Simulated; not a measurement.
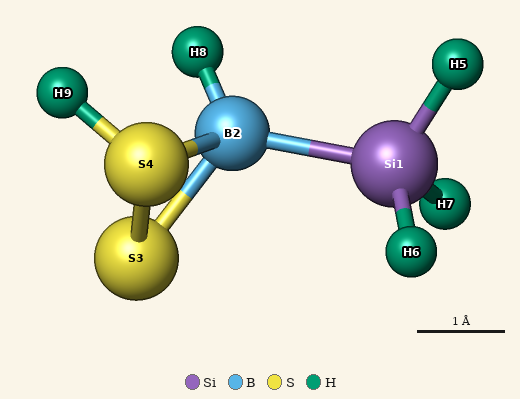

Fig. 1: The input geometry (ball-and-stick view, seen at a tilt; atoms are numbered from 1 in the order of the input). Bond lengths as drawn: B–H 1.15 Å, B–S 1.83 to 1.90 Å, B–Si 1.93 Å, H–S 1.30 Å, H–Si 1.43 Å and S–S 1.96 Å.

# Single-point calculation, with input and output: BSiH5S2

System: BSiH5S2.
Method: RKS LC-wPBE/cc-pVTZ-DK.

The geometry was changed on purpose from one at this level: PBE0-D4/def2-TZVP. Figures and captions count atoms from 1; the log counts them from 0 in places.

The input
```yaml
crystal:
  periodic: [false, false, false]
  atoms:
    - {symbol: Si, position_ang: [0.381809, 0.571890, -1.206382]}
    - {symbol: B, position_ang: [-0.161543, -0.636395, 0.193450]}
    - {symbol: S, position_ang: [1.032812, -0.924748, 1.545083]}
    - {symbol: S, position_ang: [-0.496089, 0.275537, 1.822896]}
    - {symbol: H, position_ang: [-0.718042, 1.040143, -1.994766]}
    - {symbol: H, position_ang: [1.038578, 1.719308, -0.653702]}
    - {symbol: H, position_ang: [1.304130, -0.068620, -2.093866]}
    - {symbol: H, position_ang: [-0.939219, -1.467912, 0.043229]}
    - {symbol: H, position_ang: [-1.357477, -0.553746, 2.327641]}
basis:
  gaussian: {orbitals: cc-pVTZ-DK}
hamiltonian: {xc: {name: LC-wPBE}}
output: {forces: true}
```

Run as:
```bash
dft run in.yaml --threads 2 --pin off --events-out ev --progress --plain --max-ram 4352MiB
```

Output
```
Functional definition: LC-wPBE
  name "LC-wPBE"
  cite "Vydrov & Scuseria, J. Chem. Phys. 125, 234109 (2006) doi:10.1063/1.2409292"
  cite "Heyd & Scuseria, J. Chem. Phys. 120, 7274 (2004) doi:10.1063/1.1668634"
  cite "Ernzerhof & Perdew, J. Chem. Phys. 109, 3313 (1998) doi:10.1063/1.476928"
  cite "Perdew, Burke & Ernzerhof, Phys. Rev. Lett. 77, 3865 (1996) doi:10.1103/PhysRevLett.77.3865"
  parent pbe
  parameter omega = 0.4/bohr
  exchange = pbe_x_sr(omega) + exact_x_lr(omega)
  correlation = pbe_c
1322 factors; their error is unknown
414 factors; integrals over basis functions are off by at most 2.4e-5 eV
mean field evaluation 1: about -30372.5925 eV, gradient 2.1e1 eV
mean field evaluation 2: about -30373.5673 eV, gradient 1.5e1 eV
mean field evaluation 4: about -30374.1563 eV, gradient 6.3e-1 eV
mean field evaluation 8: about -30374.0964 eV, gradient 2.3e-1 eV
mean field evaluation 16: about -30374.0964 eV, gradient 1.1e-4 eV
mean field -30374.09643995 eV, -1116.2274558662 hartree, gradient 2.4e-5 eV, S^2 0.000000; 0 other end points of the search recorded, 0 dependent functions left out
the calculation of the forces begins
reference -30374.09643996 eV, -1116.2274558665 hartree; 28, 28 occupied and 174, 174 virtual orbitals, 1322 factors
Total energy: -30374.09643996 eV, -1116.2274558665 hartree
Relativity: scalar
Atom 0 at     0.381809     0.571890    -1.206382 Å, force    -0.059031    -0.068133    -0.109603 eV/Å
Atom 1 at    -0.161543    -0.636395     0.193450 Å, force    -0.150998    -0.000993    -0.260219 eV/Å
Atom 2 at     1.032812    -0.924748     1.545083 Å, force     2.075324    -1.207497     0.634850 eV/Å
Atom 3 at    -0.496089     0.275537     1.822896 Å, force    -0.473736     2.200509     0.314056 eV/Å
Atom 4 at    -0.718042     1.040143    -1.994766 Å, force    -0.912832     0.408134    -0.668985 eV/Å
Atom 5 at     1.038578     1.719308    -0.653702 Å, force     0.550812     0.956589     0.470701 eV/Å
Atom 6 at     1.304130    -0.068620    -2.093866 Å, force     0.776104    -0.516015    -0.758798 eV/Å
Atom 7 at    -0.939219    -1.467912     0.043229 Å, force    -0.812578    -0.883388    -0.221100 eV/Å
Atom 8 at    -1.357477    -0.553746     2.327641 Å, force    -0.993065    -0.889206     0.599098 eV/Å
Dipole moment:    -0.343507    -0.034027     0.473782 e Å
```

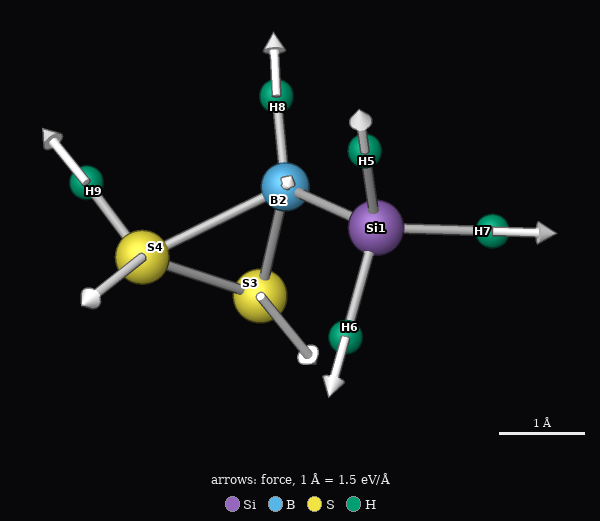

Fig. 2: Forces on the atoms as white arrows (ball-and-stick view, seen at a tilt; atoms are numbered from 1 in the order of the input); the smallest are left out. The largest act on S3 (2.48 eV/Å); S4 (2.27 eV/Å); H9 (1.46 eV/Å); H8 (1.22 eV/Å), among others. The geometry is not a stationary point of this energy.

Summary

- outcome: converged
- total energy: −30374.0964 eV
- SCF solution under orbital rotations: stable
- largest force (length of the vector): 2.484 eV/Å
- dipole moment: 2.82 D
- hardware: 2 threads of Arm Neoverse N1, 23 GiB of memory available, shared host
- wall time: 8.5 s (CPU time 16 s)
- peak memory: 0.37 GiB
